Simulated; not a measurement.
## Geometry relaxation of GeH6O2 (part 1 of 2)

- system: GeH6O2, SMILES [GeH4].OO
- method: RKS PBE-D4/def2-SVP

Figures and captions count atoms from 1; the log counts them from 0 in places.

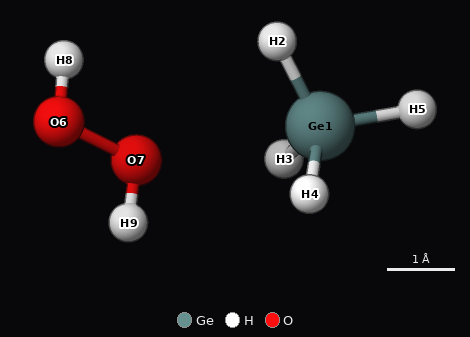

**Figure 1.** The input geometry (ball-and-stick view, seen on its broad side; atoms are numbered from 1 in the order of the input). Sticks mark near contacts.

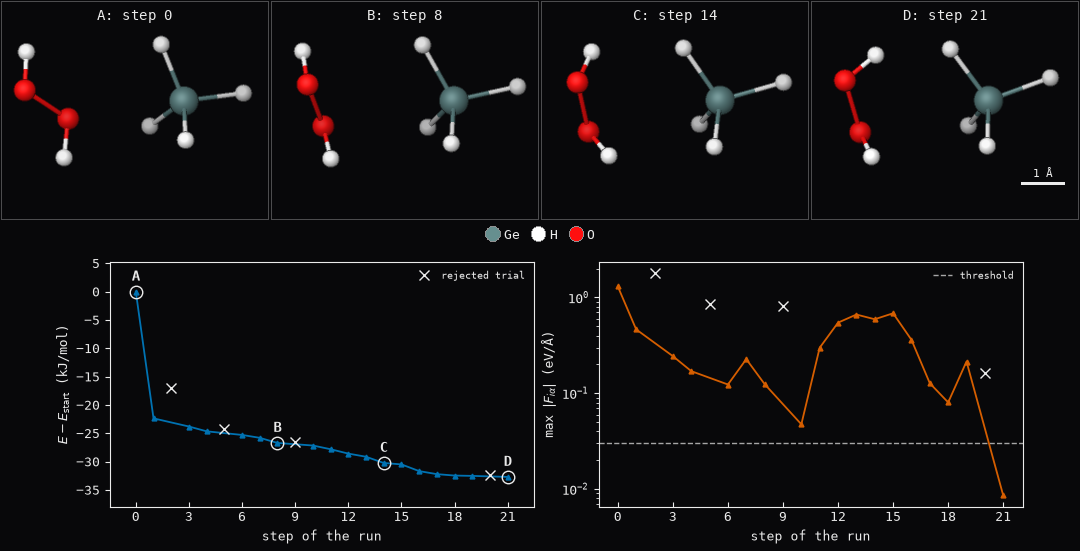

**Figure 2.** Frames of the relaxation (ball-and-stick view, seen at a tilt) above the curves, on which the letters mark them (the first geometry is step 0 here and step 1 in the log).

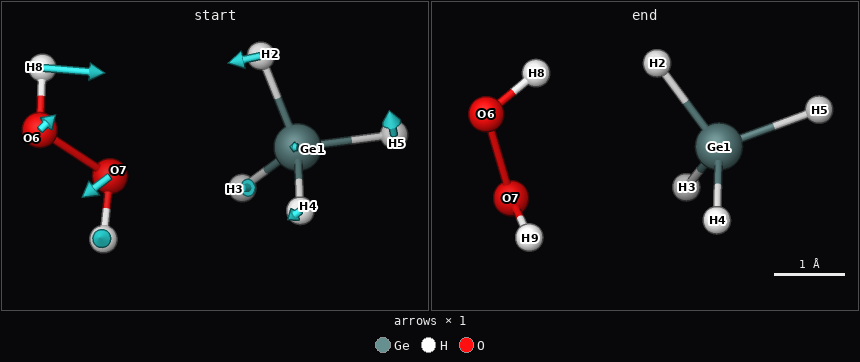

**Figure 3.** Before (left) and after (right) the relaxation, at one scale (ball-and-stick view, seen at a tilt). The teal arrows give the displacements, at true length. After 21 geometry steps the energy has fallen by 32.7 kJ/mol. The largest force component goes from 1.3 to 0.0086 eV/Å. The line search rejected the trial steps at points 2, 5, 9, 20 (counted from 0) and went back. The atom that moves furthest after the best rigid fit is H8 (0.93 Å). By element the largest moves are H 0.93 Å, O 0.53 Å, Ge 0.13 Å. Among the contacts that change: Ge1–H2 1.483 → 1.556 Å, Ge1–H4 1.483 → 1.547 Å, Ge1–H3 1.481 → 1.543 Å, Ge1–H5 1.491 → 1.551 Å. Among the angles that change: O7–O6–H8 102.9° → 99.8°, O6–O7–H9 102.4° → 100.4°. (Atoms are counted from 1 in the order of the input.)

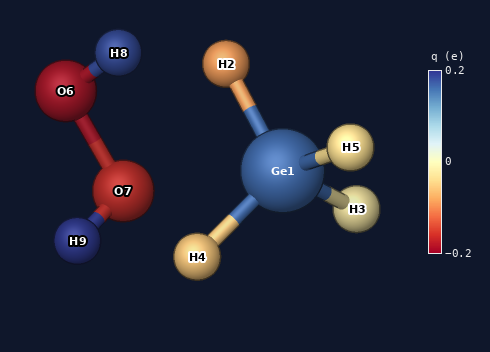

**Figure 4.** Mulliken charges, as the colour of each atom (ball-and-stick view, seen at a tilt; atoms are numbered from 1 in the order of the input; Mulliken charges depend strongly on the basis). By element: Ge +0.16, H −0.09 to +0.19 and O −0.18 to −0.16 e.

These pictures come from the run below.

The input
```yaml
crystal:
  periodic: [false, false, false]
  atoms:
    - {symbol: Ge, position_ang: [-0.077400, 0.099600, -1.483600]}
    - {symbol: H, position_ang: [-0.063200, 1.419000, -0.805700]}
    - {symbol: H, position_ang: [-1.199900, -0.740900, -1.005700]}
    - {symbol: H, position_ang: [1.214800, -0.600500, -1.284200]}
    - {symbol: H, position_ang: [-0.255400, 0.325800, -2.946800]}
    - {symbol: O, position_ang: [0.280400, 0.224100, 2.469500]}
    - {symbol: O, position_ang: [-0.059200, -0.462100, 1.272500]}
    - {symbol: H, position_ang: [-0.214800, 1.051100, 2.392000]}
    - {symbol: H, position_ang: [0.374800, -1.316100, 1.392000]}
basis:
  gaussian: {orbitals: def2-SVP}
hamiltonian: {xc: pbe, dispersion: d4}
relax: {f_tol: 0.03, max_steps: 250}
```

Launch command:
```bash
dft run in.yaml --threads 4 --pin off --events-out ev --progress --plain --max-ram 9574MiB
```

The program's output
```
Functional definition: PBE
  name "PBE"
  cite "Perdew, Burke & Ernzerhof, Phys. Rev. Lett. 77, 3865 (1996) doi:10.1103/PhysRevLett.77.3865"
  parent pbe
  parameter kappa = 0.804
  parameter beta = 0.06672455060314922
  exchange = pbe_x(kappa = kappa, mu = beta*pi^2/3)
  correlation = pbe_c(beta = beta)
985 factors; their error is unknown
mean field evaluation 1: about -60679.6269 eV, gradient 4.4e1 eV
mean field evaluation 2: about -60677.5091 eV, gradient 5.7e1 eV
mean field evaluation 4: about -60682.9702 eV, gradient 1.9e0 eV
mean field evaluation 8: about -60682.9772 eV, gradient 5.9e-2 eV
mean field evaluation 16: about -60682.9292 eV, gradient 1.0e-5 eV
mean field -60682.92918298 eV, -2230.0565151077 hartree, gradient 1.0e-5 eV, S^2 0.000000; 0 other end points of the search recorded, 0 dependent functions left out
the calculation of the forces begins
reference -60682.92921665 eV, -2230.0565163452 hartree; 27, 27 occupied and 63, 63 virtual orbitals, 985 factors
relax step   1: F+E_penalty+E_count = -60683.03318488 eV  Δ(F+E_penalty+E_count) = +0.000e0 eV  max|allowed force component| = 1.303e0 eV/Å  Δτ_max = 0.0000 Å  (24 SCF iters, accepted)
these checks for a lower state are left out or cut short: starts, cluster_reference, orbital_swaps, neighbouring_geometries, increment
985 factors; their error is unknown
mean field -60683.16542262 eV, -2230.0651967546 hartree, gradient 8.8e-5 eV, S^2 0.000000; 0 other end points of the search recorded, 0 dependent functions left out
[... from here on the field's lines of each further geometry are left out, up to the last ...]
relax step   2: F+E_penalty+E_count = -60683.26498110 eV  Δ(F+E_penalty+E_count) = -2.318e-1 eV  max|allowed force component| = 4.646e-1 eV/Å  Δτ_max = 0.1942 Å  (29 SCF iters, accepted)
relax step   3: F+E_penalty+E_count = -60683.20970883 eV  Δ(F+E_penalty+E_count) = +5.527e-2 eV  max|allowed force component| = 1.796e0 eV/Å  Δτ_max = 0.1932 Å  (32 SCF iters, rejected (line search))
relax step   4: F+E_penalty+E_count = -60683.27989300 eV  Δ(F+E_penalty+E_count) = -1.491e-2 eV  max|allowed force component| = 2.442e-1 eV/Å  Δτ_max = 0.0966 Å  (27 SCF iters, accepted)
relax step   5: F+E_penalty+E_count = -60683.28868591 eV  Δ(F+E_penalty+E_count) = -8.793e-3 eV  max|allowed force component| = 1.704e-1 eV/Å  Δτ_max = 0.1000 Å  (25 SCF iters, accepted)
relax step   6: F+E_penalty+E_count = -60683.28522082 eV  Δ(F+E_penalty+E_count) = +3.465e-3 eV  max|allowed force component| = 8.615e-1 eV/Å  Δτ_max = 0.1496 Å  (32 SCF iters, rejected (line search))
relax step   7: F+E_penalty+E_count = -60683.29529450 eV  Δ(F+E_penalty+E_count) = -6.609e-3 eV  max|allowed force component| = 1.235e-1 eV/Å  Δτ_max = 0.0748 Å  (27 SCF iters, accepted)
relax step   8: F+E_penalty+E_count = -60683.30060034 eV  Δ(F+E_penalty+E_count) = -5.306e-3 eV  max|allowed force component| = 2.271e-1 eV/Å  Δτ_max = 0.0713 Å  (28 SCF iters, accepted)
relax step   9: F+E_penalty+E_count = -60683.30997392 eV  Δ(F+E_penalty+E_count) = -9.374e-3 eV  max|allowed force component| = 1.246e-1 eV/Å  Δτ_max = 0.1124 Å  (28 SCF iters, accepted)
relax step  10: F+E_penalty+E_count = -60683.30738543 eV  Δ(F+E_penalty+E_count) = +2.588e-3 eV  max|allowed force component| = 8.150e-1 eV/Å  Δτ_max = 0.1646 Å  (30 SCF iters, rejected (line search))
relax step  11: F+E_penalty+E_count = -60683.31464780 eV  Δ(F+E_penalty+E_count) = -4.674e-3 eV  max|allowed force component| = 4.745e-2 eV/Å  Δτ_max = 0.0494 Å  (25 SCF iters, accepted)
relax step  12: F+E_penalty+E_count = -60683.32144140 eV  Δ(F+E_penalty+E_count) = -6.794e-3 eV  max|allowed force component| = 2.989e-1 eV/Å  Δτ_max = 0.0819 Å  (27 SCF iters, accepted)
relax step  13: F+E_penalty+E_count = -60683.32945187 eV  Δ(F+E_penalty+E_count) = -8.010e-3 eV  max|allowed force component| = 5.462e-1 eV/Å  Δτ_max = 0.1231 Å  (29 SCF iters, accepted)
relax step  14: F+E_penalty+E_count = -60683.33520873 eV  Δ(F+E_penalty+E_count) = -5.757e-3 eV  max|allowed force component| = 6.638e-1 eV/Å  Δτ_max = 0.1267 Å  (29 SCF iters, accepted)
relax step  15: F+E_penalty+E_count = -60683.34659914 eV  Δ(F+E_penalty+E_count) = -1.139e-2 eV  max|allowed force component| = 5.926e-1 eV/Å  Δτ_max = 0.0854 Å  (28 SCF iters, accepted)
relax step  16: F+E_penalty+E_count = -60683.34918013 eV  Δ(F+E_penalty+E_count) = -2.581e-3 eV  max|allowed force component| = 6.841e-1 eV/Å  Δτ_max = 0.1255 Å  (29 SCF iters, accepted)
relax step  17: F+E_penalty+E_count = -60683.36146485 eV  Δ(F+E_penalty+E_count) = -1.228e-2 eV  max|allowed force component| = 3.614e-1 eV/Å  Δτ_max = 0.0423 Å  (26 SCF iters, accepted)
relax step  18: F+E_penalty+E_count = -60683.36701394 eV  Δ(F+E_penalty+E_count) = -5.549e-3 eV  max|allowed force component| = 1.273e-1 eV/Å  Δτ_max = 0.0820 Å  (27 SCF iters, accepted)
relax step  19: F+E_penalty+E_count = -60683.36960034 eV  Δ(F+E_penalty+E_count) = -2.586e-3 eV  max|allowed force component| = 8.030e-2 eV/Å  Δτ_max = 0.0595 Å  (27 SCF iters, accepted)
relax step  20: F+E_penalty+E_count = -60683.37019853 eV  Δ(F+E_penalty+E_count) = -5.982e-4 eV  max|allowed force component| = 2.146e-1 eV/Å  Δτ_max = 0.0788 Å  (27 SCF iters, accepted)
relax step  21: F+E_penalty+E_count = -60683.36786751 eV  Δ(F+E_penalty+E_count) = +2.331e-3 eV  max|allowed force component| = 1.629e-1 eV/Å  Δτ_max = 0.0970 Å  (27 SCF iters, rejected (line search))
the calculation of the forces begins
reference -60683.26435974 eV, -2230.0688326266 hartree; 27, 27 occupied and 63, 63 virtual orbitals, 985 factors
relax step  22: F+E_penalty+E_count = -60683.37211953 eV  Δ(F+E_penalty+E_count) = -1.921e-3 eV  max|allowed force component| = 8.575e-3 eV/Å  Δτ_max = 0.0364 Å  (27 SCF iters, accepted)
985 factors; their error is unknown
mean field -60683.26432823 eV, -2230.0688314685 hartree, gradient 2.4e-5 eV, S^2 0.000000; 1 other end points of the search recorded, 0 dependent functions left out
the calculation of the forces begins
reference -60683.26435974 eV, -2230.0688326266 hartree; 27, 27 occupied and 63, 63 virtual orbitals, 985 factors
Total energy: -60683.37215105 eV, -2230.0727938840 hartree
Atom 0 at    -0.153235     0.089814    -1.373855 Å, force    -0.004560     0.005850    -0.008575 eV/Å
Atom 1 at    -0.179403     1.261810    -0.351345 Å, force     0.002405    -0.003481     0.001982 eV/Å
Atom 2 at    -1.450987    -0.738056    -1.269347 Å, force     0.002369    -0.002107     0.002316 eV/Å
Atom 3 at     1.091933    -0.793583    -1.122037 Å, force     0.002066    -0.000482     0.006822 eV/Å
Atom 4 at    -0.041028     0.717402    -2.788030 Å, force    -0.002560     0.000078     0.001800 eV/Å
Atom 5 at     0.215898     0.459191     2.225435 Å, force    -0.003293    -0.002885    -0.005309 eV/Å
Atom 6 at    -0.172207    -0.815827     1.649741 Å, force     0.004822     0.003880    -0.002703 eV/Å
Atom 7 at    -0.018073     1.058744     1.478879 Å, force     0.004548    -0.004950     0.001772 eV/Å
Atom 8 at     0.707202    -1.239495     1.550557 Å, force    -0.005795     0.004097     0.001895 eV/Å
Dipole moment:     0.200435    -0.009686    -0.270630 e Å
```

Trajectory as extended XYZ (Å, eV, eV/Å), 22 frames, from step=1 to step=22
```
9
Properties=species:S:1:pos:R:3:forces:R:3 step=1 energy=-60683.03319
Ge   -0.0774    0.0996   -1.4836   -0.0071   0.0806  -0.1095
H    -0.0632    1.4190   -0.8057   -0.0031   1.0597   0.5280
H    -1.1999   -0.7409   -1.0057   -0.9374  -0.6830   0.3657
H     1.2148   -0.6005   -1.2842    1.0717  -0.5705   0.1636
H    -0.2554    0.3258   -2.9468   -0.1307   0.1808  -1.1877
O     0.2804    0.2241    2.4695    0.9760  -0.2664   1.3034
O    -0.0592   -0.4621    1.2725   -0.9197   0.3408  -1.0188
H    -0.2148    1.0511    2.3920   -0.4408   0.3218  -0.4186
H     0.3748   -1.3161    1.3920    0.3910  -0.4640   0.3740
9
Properties=species:S:1:pos:R:3:forces:R:3 step=2 energy=-60683.26498
Ge   -0.0774    0.1149   -1.5521   -0.0269  -0.0043  -0.0552
H    -0.0643    1.4747   -0.8489   -0.0013   0.2307   0.1323
H    -1.2428   -0.7462   -1.0604   -0.2113  -0.1450   0.0710
H     1.2529   -0.6124   -1.3287    0.2357  -0.1232   0.0551
H    -0.2502    0.3443   -3.0648   -0.0080   0.0486  -0.2506
O     0.3857    0.2664    2.4966   -0.1856   0.4141   0.0747
O    -0.1725   -0.5375    1.4111    0.2065  -0.4646   0.0090
H    -0.2463    1.0243    2.4506    0.2599  -0.3198   0.0166
H     0.4149   -1.3286    1.4967   -0.2690   0.3636  -0.0529
9
Properties=species:S:1:pos:R:3:forces:R:3 step=3 energy=-60683.20971 accepted=F
Ge   -0.0756    0.1149   -1.5795   -0.0544   0.0150  -0.0354
H    -0.0574    1.4831   -0.8585   -0.0033  -0.0153   0.0211
H    -1.2654   -0.7454   -1.0960    0.0049   0.0014  -0.0236
H     1.2620   -0.6266   -1.3345   -0.0032  -0.0142   0.0303
H    -0.2258    0.3569   -3.1082    0.0263   0.0009   0.0212
O     0.4834    0.3365    2.4203   -1.7343   0.6422  -0.2978
O    -0.2912   -0.6104    1.5450    1.7962  -0.7517   0.3478
H    -0.2811    0.9909    2.5294    1.1930  -0.7201   0.0084
H     0.4512   -1.2998    1.4821   -1.2252   0.8417  -0.0720
9
Properties=species:S:1:pos:R:3:forces:R:3 step=4 energy=-60683.27989
Ge   -0.0817    0.1248   -1.5732   -0.0223  -0.0259  -0.0031
H    -0.0893    1.4847   -0.8548   -0.0043   0.1278   0.0838
H    -1.2508   -0.7494   -1.0930   -0.1252  -0.0807   0.0220
H     1.2563   -0.5942   -1.3243    0.1335  -0.0704   0.0342
H    -0.2327    0.3620   -3.0926    0.0034   0.0355  -0.1403
O     0.4251    0.2935    2.4682   -0.1744   0.1577  -0.0587
O    -0.2080   -0.5932    1.4815    0.1876  -0.1786   0.0899
H    -0.2285    1.0292    2.4325    0.1699  -0.2096  -0.0026
H     0.4098   -1.3575    1.5556   -0.1681   0.2442  -0.0252
9
Properties=species:S:1:pos:R:3:forces:R:3 step=5 energy=-60683.28869
Ge   -0.0997    0.1137   -1.5719    0.0257   0.0058   0.0027
H    -0.1231    1.4531   -0.8079   -0.0090   0.0650   0.0447
H    -1.3039   -0.7615   -1.1769   -0.0795  -0.0538   0.0216
H     1.2221   -0.6310   -1.2852    0.0571  -0.0417   0.0197
H    -0.1760    0.4026   -3.0922    0.0057   0.0229  -0.0729
O     0.4508    0.3210    2.4496   -0.1418   0.0859  -0.0813
O    -0.1945   -0.5955    1.4981    0.1482  -0.1204   0.0911
H    -0.2236    1.0356    2.4301    0.1196  -0.1341  -0.0029
H     0.4480   -1.3380    1.5563   -0.1258   0.1704  -0.0226
```

Time and hardware: the run behind this (9 atoms in its input) took 18 s of wall time on 4 threads of Intel Xeon Platinum 8488C. The host was shared with other jobs. The program was a development build.
